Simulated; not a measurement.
# Al3Cu: scans of the energy surface, part 3 of 3

This session takes Al3Cu and sets out to break the symmetry and see whether a relaxation comes back.

DFT PBEsol, scalar-relativistic, plane waves, PAW.

## (6) Breaking the symmetry

All atoms moved at random, sigma 0.15 Å a component, cell strained at random, sigma 0.06. Displacements in the unstrained cell, with the mean shift removed:

```tsv
atom	ux (Å)	uy (Å)	uz (Å)
Al1	-0.114	0.002	0.117
Al2	-0.036	0.019	-0.020
Al3	0.151	0.024	-0.060
Cu4	-0.001	-0.045	-0.037
```

Strain (xx, yy, zz, yz, xz, xy; engineering shear): (0.0321, 0.0252, -0.0522, -0.0740, 0.0520, -0.0135).

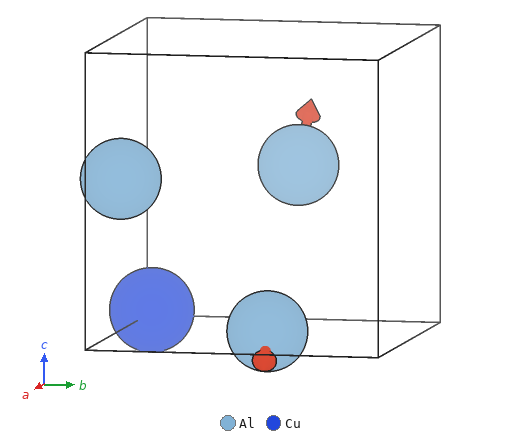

The displacements as arrows, enlarged. Each atom of the cell is drawn once.

## (7) The disturbed cell, one point

input.yaml

```yaml
crystal:
  lattice:
    - [4.017321035, -0.0262245597, 0.1012563858]
    - [-0.0262245597, 3.9904508126, -0.1439646837]
    - [0.1012563858, -0.1439646837, 3.6891620689]
  atoms:
    - { symbol: Al, position: [-0.0291699224, 0.5005314908, 0.530105188] }
    - { symbol: Al, position: [0.4907199362, 0.0048588123, 0.4947526633] }
    - { symbol: Al, position: [0.5387600227, 0.5061709223, -0.0153074365] }
    - { symbol: Cu, position: [-0.0003100365, -0.0115612255, -0.0095504147] }
basis:
  ecutwfc: 420
kpoints:
  mp_grid: { grid: [10, 10, 10] }
hamiltonian:
  xc: pbesol
scf:
  occupations: { method: gaussian, width: 0.15 }
output:
  forces: true
  stress: true
  eigenvalues: true
```

On the command line:

```sh
$ dft run input.yaml --threads 2 --pin off --max-ram 5120MiB --backend cpu --events-out ev --progress --plain --runs-dir out
```

Log (excerpt; [...] marks lines left out):

```text
Warning: RAYON_NUM_THREADS=2 ignored (pool sized by the plan → 2); use --threads N
[...]
Pseudopotentials: kind: paw
Pseudopotential: Al, paw, valence charge 3, recommended cutoff 420 eV (normal), Al.paw
Pseudopotential: Cu, paw, valence charge 19, recommended cutoff 420 eV (normal), Cu.paw
Functional definition: PBEsol
[...]
Crystal: 4 atoms, lattice volume = 59.015 Å³
[...]
  atom   4  Cu     0.11315200     0.27444273     0.29813226
[...]
--- Stress (GPa, compression-positive) ---
        1.204227       0.773973      -5.684862
        0.773973      -0.842743       3.000696
       -5.684862       3.000696       9.816059
  P = ⅓ Tr σ = 3.3925 GPa (33.925 kbar)
--- Band table (eV; the first three rows and the last of 504) ---
  k-point 0: bands = ["-102.9327", "-60.4926", "-60.4550", "-60.4005", "-1.1229", "5.6239", "5.8793", "6.4589", "6.5164", "6.5620", "7.3212", "7.4150", "8.7297", "9.2817", "10.1852", "11.5346", "15.8373", "15.9202"]
[...]
```

Wall time 20 s (2 threads of Intel Xeon Platinum 8488C (Sapphire Rapids), shared host); peak memory 0.83 GiB.

## (8) Relaxation of the disturbed structure

input.yaml, as its differences from that of step 7:

```diff
@@ -22 +22,5 @@
   eigenvalues: true
+relax:
+  adjacent_minimum: "off"
+  f_tol: 0.01
+  max_steps: 80
```

On the command line:

```sh
$ dft run input.yaml --threads 2 --pin off --max-ram 5120MiB --backend cpu --events-out ev --progress --plain --runs-dir out
```

Log (excerpt; [...] marks lines left out):

```text
Warning: output.stress: scf.convergence.dr2_threshold = 1e-7 eV (the SCF's general default) is looser than the 4e-10 eV advised for a printed stress (1e-10 eV for each atom of the cell: 4). What an SCF threshold leaves in a stress goes as its square root, and in the free energy as the [...]
Warning: RAYON_NUM_THREADS=2 ignored (pool sized by the plan → 2); use --threads N
[...]
[... 3 set-up lines as earlier in the session ...]
[...]
--- Relaxed structure (5 steps of the walk, 5 accepted, 0 SCFs on fresh bases) ---
  F+E_penalty+E_count = -8162.39495291 eV   max|allowed force component| = 9.975e-4 eV/Å
  atoms:
    - { symbol: Al, position: [0.00012908599766443644, 0.499970189069043, 0.49996615670001104] }
    - { symbol: Al, position: [0.4999557397395982, 7.647626104907018e-5, 0.5000372245176555] }
    - { symbol: Al, position: [0.5001478426112146, 0.5000803118061671, 8.879133606165025e-6] }
    - { symbol: Cu, position: [-0.0002326683484771545, -0.0001269772362591035, -1.2260251272941664e-5] }
```

Wall time 86 s (2 threads of Intel Xeon Platinum 8488C (Sapphire Rapids), shared host); peak memory 0.9 GiB.

Relaxation path:

```
step  energy from step 1 (eV/cell)  largest force component (eV/Å)
   1                        0.0000                          1.8756
   2                       -0.2764                          0.6859
   3                       -0.3444                          0.0159
   4                       -0.3444                          0.0159
   5                       -0.3447                          0.0010
```

Step 1 is the start.

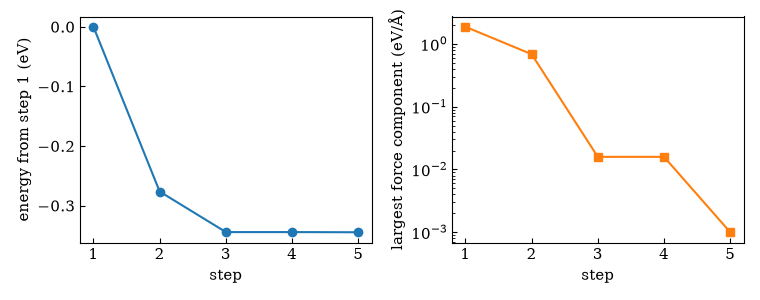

Energy and largest force along the relaxation.

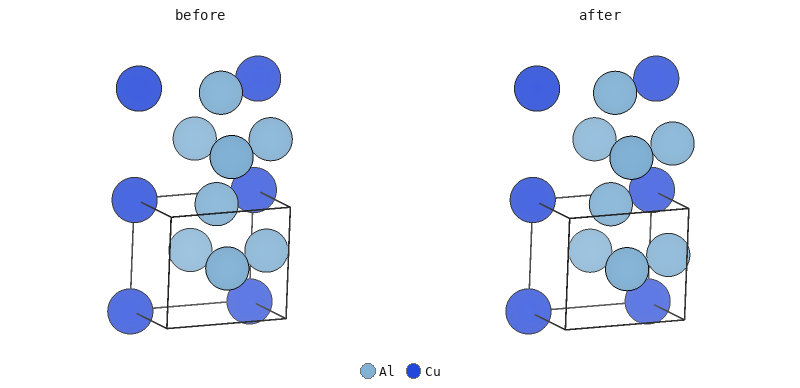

Before and after, at one scale.

## (9) Outcome

This closing draws on all 3 parts. Changes of volume or cell count from the first structure of part 1.

```
                                                                           quantity                                      value
                    cost of the disturbance (symmetry broken, then relaxed, step 3)                            1192.5 meV/atom
  end of the relaxation, from the reference (symmetry broken, then relaxed, step 3)                              +0.0 meV/atom
                          final space group (symmetry broken, then relaxed, step 3)  Pm-3m (tolerance 0.05 Å; reference Pm-3m)
                              volume change (symmetry broken, then relaxed, step 3)                                    +0.01 %
                  cost of the disturbance (test of stability by relaxation, step 6)                             125.9 meV/atom
end of the relaxation, from the reference (test of stability by relaxation, step 6)                             +39.7 meV/atom
                        final space group (test of stability by relaxation, step 6)    P-1 (tolerance 0.05 Å; reference Pm-3m)
```

**Reading.** Symmetry broken, then relaxed, step 3: it comes back to the reference (within 1.5 meV/atom), so the structure resists this disturbance. Test of stability by relaxation, step 6: it ends 39.7 meV/atom above the reference, since the strained cell was held fixed. Where forces pass 15 eV/Å atoms stand far too close, the PAW spheres overlap strongly and those numbers are rough.
